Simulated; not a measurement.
# Effective band structure of BP with S on a P site

Aim: the bands of BP with S on a P site unfolded onto the small cell's zone, to see what the defect does to them.

Main program and level: unnamed code; DFT, PBEsol, plane-wave PAW, default files, scalar-relativistic.

## 1. The host crystal

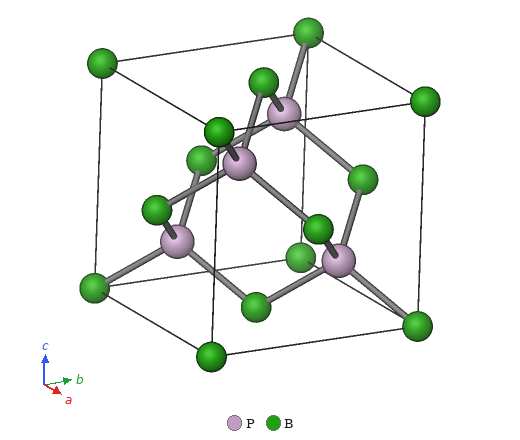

The starting structure, seen slightly off an axis (phosphorus pink, boron green). This picture shows the conventional cell, with its axes. Bonds to atoms that aren't drawn are left out. Some periodic images of atoms are drawn too.

## 2. The host crystal

The perfect host is the reference for the supercell.

Contents of input.yaml:

```yaml
crystal:
  lattice:
    - [0.0, 2.269, 2.269]
    - [2.269, 0.0, 2.269]
    - [2.269, 2.269, 0.0]
  atoms:
    - { symbol: P, position: [0.75, 0.75, 0.75] }
    - { symbol: B, position: [0.0, 0.0, 0.0] }
kpoints:
  mp_grid: { grid: [10, 10, 10] }
  band_path:
    path:
      - [[0.0, 0.0, 0.0], [-0.5, -0.5, 0.0], [-0.375, -0.375, 0.25]]
      - [[-0.375, 0.0, 0.375], [0.0, 0.0, 0.0], [0.0, 0.0, 0.5], [-0.5, -0.25, 0.25], [-0.5, -0.5, 0.0]]
    npoints: 11
scf:
  occupations: { method: fermi_dirac, width: 0.02 }
  n_extra_bands: 12
hamiltonian:
  xc: pbesol
  pseudopotentials: { kind: paw }
output:
  forces: true
  stress: true
  dos:
    projected: true
    de: 0.05
    e_range: [-30, 12]
    nscf_kmesh: { grid: [16, 16, 16] }
  fatbands: true
```

Command:

```sh
$ dft run input.yaml --threads 2 --pin off --max-ram 6144MiB --backend cpu --events-out ev --progress --plain --runs-dir out
```

Numbers of over 12 decimals in the logs are rounded to 6 here.

Log:

```text
scf.n_extra_bands = 12 over 4 filled bands (N_el = 8.0): the run solves 16 bands
Engine: dft, aarch64-unknown-linux-gnu
Pseudopotentials: kind: paw
Pseudopotential: P, paw, valence charge 5, recommended cutoff 420 eV (normal), P.paw
Pseudopotential: B, paw, valence charge 3, recommended cutoff 420 eV (normal), B.paw
Functional definition: PBEsol
  exchange = pbesol_x
  correlation = pbesol_c
Crystal: 2 atoms, lattice volume = 23.363 Å³
Basis set: ecut = 420 eV, 459 PW (Γ), exchange–correlation on 48×48×48 points (8 copies of the dense FFT grid, shifted against one another)
Bands: 16, of which v1, the nominal top of the filled ones, is band 4 counted from 1 (3 counted from 0)
Symmetry: 24 space group operations
Space group: F-43m (ITA 216), of the structure as read, at distance tolerance 2.9e-5 Å
k-points: 47 of 1000 (time reversal used)
Non-local potential: P, projectors of the file, l = 0: 2, l = 1: 2, l = 2: 2
Non-local potential: B, projectors of the file, l = 0: 2, l = 1: 2, l = 2: 1
PAW form: soft (Blöchl's): semilocal exchange-correlation on the pseudo side does not see the compensation charge
PAW frozen core: P, regenerated for the run's functional, and the local potential with it (the file was generated under x = pbe(κ = 0.804, μ = 0.219515), c = pbe(β = 0.066725))
PAW frozen core: B, regenerated for the run's functional, and the local potential with it (the file was generated under x = pbe(κ = 0.804, μ = 0.219515), c = pbe(β = 0.066725))
PAW one-centre angular grid: P, 110 points (default); XC on 64 Gauss nodes
PAW one-centre angular grid: B, 110 points (default); XC on 64 Gauss nodes
Initial density: superposition of atomic densities (neutral atoms: chi_scale 0, normalization atom), corrected by the library's trained network
Initial wavefunctions: pseudopotential atomic-orbital guess
Functional: x = pbesol(κ = 0.804, μ = 0.123457), c = pbesol(β = 0.046)
SCF iter   1: F=—  HF=-893.589001 eV  |F-HF|=—  |Δ(HF+E_count)|=         —  Δρ=4.52e-3  dr2=5.87e-3  ethr=1.77e-3  ⟨swp⟩=6.2  Hψ=5258  notcnv=0  defer=81
preconditioner: auto → none  [insulator: Δε(μ)=1.101 eV  Ē_g=21.163 eV  σ=0.020 eV  W_gap=1.00  n_scr=0 (ndim 8)  ℏωp=21.7 eV  f_vac=0.000  D(μ)=0.00/eV (n_scr^D=0)  ε∞_Penn≈2.1]
SCF iter   2: F=—  HF=-893.587545 eV  |F-HF|=—  |Δ(HF+E_count)|=   1.46e-3  Δρ=1.58e-3  dr2=6.32e-4  ethr=7.34e-5  ⟨swp⟩=2.0  Hψ=1356  notcnv=0  defer=284
SCF iter   3: F=—  HF=-893.587404 eV  |F-HF|=—  |Δ(HF+E_count)|=   1.41e-4  Δρ=5.23e-4  dr2=5.70e-5  ethr=7.90e-6  ⟨swp⟩=2.1  Hψ=619  notcnv=0  defer=305
SCF iter   4: F=—  HF=-893.587404 eV  |F-HF|=—  |Δ(HF+E_count)|=   8.15e-7  Δρ=1.22e-4  dr2=1.72e-6  ethr=7.12e-7  ⟨swp⟩=2.0  Hψ=632  notcnv=0  defer=305
SCF iter   5: F=—  HF=-893.587405 eV  |F-HF|=—  |Δ(HF+E_count)|=   1.09e-6  Δρ=2.57e-5  dr2=1.90e-7  ethr=2.14e-8  ⟨swp⟩=2.6  Hψ=659  notcnv=0  defer=305
SCF iter   6: F=-893.587405 eV  HF=-893.587405 eV  |F-HF|=9.59e-9  |Δ(HF+E_count)|=   5.62e-8  Δρ=7.29e-6  dr2=1.40e-8  ethr=1.25e-9  ⟨swp⟩=9.7  Hψ=4349  notcnv=0
SCF 1 converged in 6 iterations: F = -893.587405 eV  dr2 = 1.40e-8
  greatest PAW one-centre occupation: 0.771 electrons in one spin orbital (limit 2), on the P atom at site 0 (counted from 0), in its partial waves of l = 0
NSCF: frozen V_eff on 68 k-points
NSCF: frozen V_eff on 145 k-points
SCF converged after 6 iterations
Free energy (F): -893.587405 eV
Harris-Foulkes:  -893.587405 eV  (|F-HF|=9.59e-9)
Internal energy: -893.587405 eV  (E = F + TS)
E sigma→0 (E₀):  -893.587405 eV
Fermi energy:    9.784088 eV
--- Per-component energies (eV) ---
  E_band       = 21.683192
  E_kinetic    = 121.379708
  E_local      = -67.680069  (includes V_loc(G=0)·N_el)
  E_nonlocal   = 45.208694
  E_hartree    = 16.733166
  E_xc         = -94.180948
  E_vxc        = -100.347132  (∫ρ·V_xc dr)
  E_paw        = -629.617246  (= ΣΔE_a)
  E_vpaw       = -10.344192  (= ΣTr[D̂ρ^β])
  E_aug_tail   = 0.000000  (compensation charges beyond the density's cutoff)
  E_ewald      = -285.491518
  E_core_change = 0.060807  (= ΣΔE_core)
  E_smearing   = -0.000000  (= −TS)
  E_closure    = -0.000000  (closes the sum)
  Σ components = -893.587405   (vs F -893.587405, Δ=0.00e0)
--- Forces (eV/Å), atoms counted from 1 ---
  atom   1  P      0.00000000    -0.00000000     0.00000000
  atom   2  B     -0.00000000     0.00000000     0.00000000
  max |Σ_I F_I| component: 2.96e-16 eV/Å
--- Stress (GPa, compression-positive) ---
       -1.958491       0.000000      -0.000000
        0.000000      -1.958491       0.000000
       -0.000000       0.000000      -1.958491
  P = ⅓ Tr σ = -1.9585 GPa (-19.585 kbar)
--- Band table (eV; the first three rows and the last of 47) ---
  k-point 0: bands = [-6.2625, 9.2237, 9.2237, 9.2237, 12.5860, 12.5860, 12.5860, 16.5636, ... 8 higher]
  k-point 1: bands = [-6.0819, 7.9138, 8.9268, 8.9268, 12.9954, 12.9954, 13.0155, 17.0831, ... 8 higher]
  k-point 2: bands = [-5.5468, 5.5617, 8.3658, 8.3658, 13.2026, 13.7117, 13.7117, 18.2295, ... 8 higher]
  k-point 46: bands = [-1.1364, 1.1043, 3.6385, 3.8059, 13.7348, 14.5261, 17.4033, 17.8199, ... 8 higher]
```

The job ended after 3.8 s (2 threads of Arm Neoverse V1, shared host; peak memory 0.28 GiB).

The column dr2 measures how far the density is from self-consistency, as an energy; F and HF (Harris–Foulkes) agree once it is small.

Numbers from this step:

| Item | Value |
| --- | --- |
| free energy | -893.5874 eV |
| Fermi energy | 9.784 eV |
| symmetry operations | 24 |
| pressure | -1.958 GPa |
| gap on the k-mesh | 1.135 eV |
| zero of energy | valence-band maximum |
| share of occupied states in no projected shell | 0.0069 of the occupied states in the window |
| gap on the path | 1.130 eV |
| least direct gap on the path | 3.362 eV |
| valence top on path | 0 eV |

The electronic bands at the labelled points (eV, zero at the valence-band maximum; v1 is the highest filled band, c1 the lowest empty one):

```
    point      v4     v3     v2     v1    c1    c2     c3
        Γ  -15.49   0.00   0.00   0.00  3.36  3.36   3.36
        X  -10.61  -8.59  -4.14  -4.14  1.23  1.52  12.04
        U  -10.61  -8.17  -6.29  -3.52  2.03  5.90   9.67
jump to K  -10.61  -8.17  -6.29  -3.52  2.03  5.90   9.67
        Γ  -15.49   0.00   0.00   0.00  3.36  3.36   3.36
        L  -12.14  -9.09  -1.76  -1.76  3.72  4.64   4.64
        W  -10.33  -8.05  -5.73  -5.53  5.23  6.63   7.18
        X  -10.61  -8.59  -4.14  -4.14  1.23  1.52  12.04
```

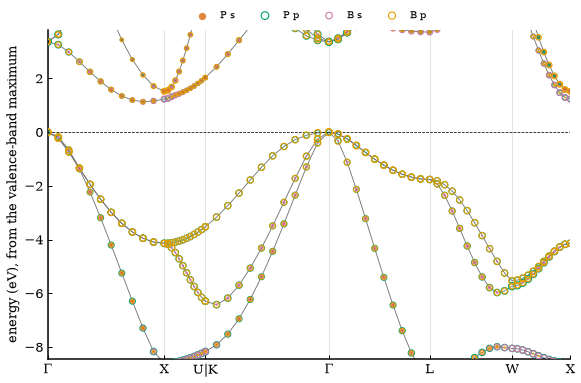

Electronic bands along the path; dots are coloured as in the legend, and their area grows with the weight.

The DOS has structure finer than the step of the table below, so its rows give means over 2 eV, whole bins alone (the curve runs from -17.0 to 12.5 eV). Peaks (eV: height): total -8.1: 1.53, 3.9: 2.08, 4.7: 1.36, 5.5: 1.40; P 3p -8.1: 0.790, -4.1: 0.568, 4.7: 0.498, 5.5: 0.472; B 2p -4.1: 0.490, 3.9: 0.673, 4.7: 0.417, 5.5: 0.376; P 3s -10.7: 0.360, -8.0: 0.0691, 3.9: 0.277, 8.1: 0.124; B 2s -8.1: 0.466, 3.9: 0.266, 5.5: 0.129, 7.8: 0.128.

DOS against E, zero at the valence-band maximum; means over each step; values in states/eV/cell:

```
E (eV)   total     P 3p    B 2p     P 3s     B 2s
   -14   0.273   0.0341  0.0567    0.109   0.0721
   -12   0.552   0.0564   0.153    0.248   0.0925
   -10   0.154  0.00704  0.0560   0.0814  0.00872
    -8   0.598    0.299   0.110   0.0371    0.148
    -6   0.577    0.282   0.198   0.0375   0.0564
    -4   0.986    0.488   0.420   0.0268   0.0434
    -2   0.750    0.363   0.355  0.00904   0.0148
     0  0.0870   0.0384  0.0451   5.4e-4   9.6e-4
     2   0.352   0.0840  0.0985   0.0418   0.0620
     4    1.04    0.279   0.346    0.101   0.0937
     6    1.03    0.322   0.277   0.0673   0.0923
     8   0.907    0.224   0.226   0.0855    0.100
    10   0.875    0.181   0.191   0.0503   0.0547
```

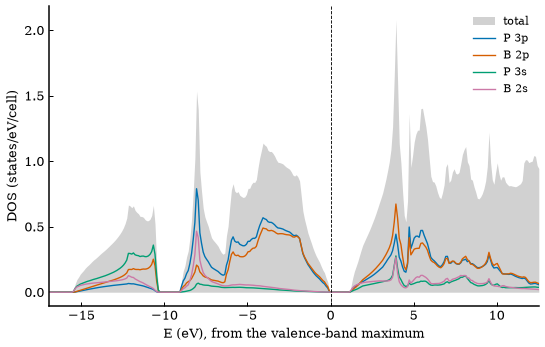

DOS against E.

The spectra weight each projected shell by its atomic cross section (Dirac–Hartree–Slater) and angular factor, for unpolarised light with the analyser at 60° from the beam. Broadening, on top of any smearing of the DOS itself: a Gaussian of 0.3 eV and a Lorentzian of 0.1 eV plus 0.03 times the binding energy (full widths), Fermi edge at 300 K. Curves are cut 10 eV under the photon energy, above any shell that the free atom's threshold puts out of reach, or at the lower edge of the window: 11.2 eV at 21.2 eV, 17 eV at 100 eV, 17 eV at 1486.7 eV, 17 eV at 5950 eV and 17 eV at 8047.8 eV. Dipole terms alone, which is rough above 3 keV; no background, satellites or final-state effects.

Share of each shell in the spectrum's area (%), by photon energy:

```
shell  21.2 eV  100 eV  1486.7 eV  5950 eV  8047.8 eV
 P 3s      0.6    18.3       58.0     81.7       85.1
 P 3p     21.4    51.9       32.8     12.6        9.8
 B 2s      8.3    17.6        8.8      5.6        5.0
 B 2p     69.7    12.3        0.4      0.1        0.0
```

Cross sections used, in Mb an electron:

```
shell  21.2 eV  100 eV  1486.7 eV  5950 eV  8047.8 eV
 P 3s    0.075   0.097     7.5e-4   2.4e-5     1.1e-5
 P 3p     0.40    0.10     1.6e-4   1.5e-6     4.8e-7
 B 2s     0.80    0.12     1.4e-4   2.1e-6     7.9e-7
 B 2p      1.6   0.027     2.4e-6   9.2e-9     2.6e-9
```

At this level the gap is 1.13 eV on the path.

[end of part 1 of 4]

[Logs are printed without paths, hosts, clocks, repeated set-up lines and the standing remarks that a program may print on its own settings, such as how far it seeks lower states.]

[Hosts, paths, dates, database ids (printed as entryN), source tags and the programs' standing remarks are cut or masked in the printed files.]

[Maps of the electrostatic potential energy from the program leave out the sawtooth potential of an applied field or a dipole correction, so their vacuum need not be flat; work functions include it.]
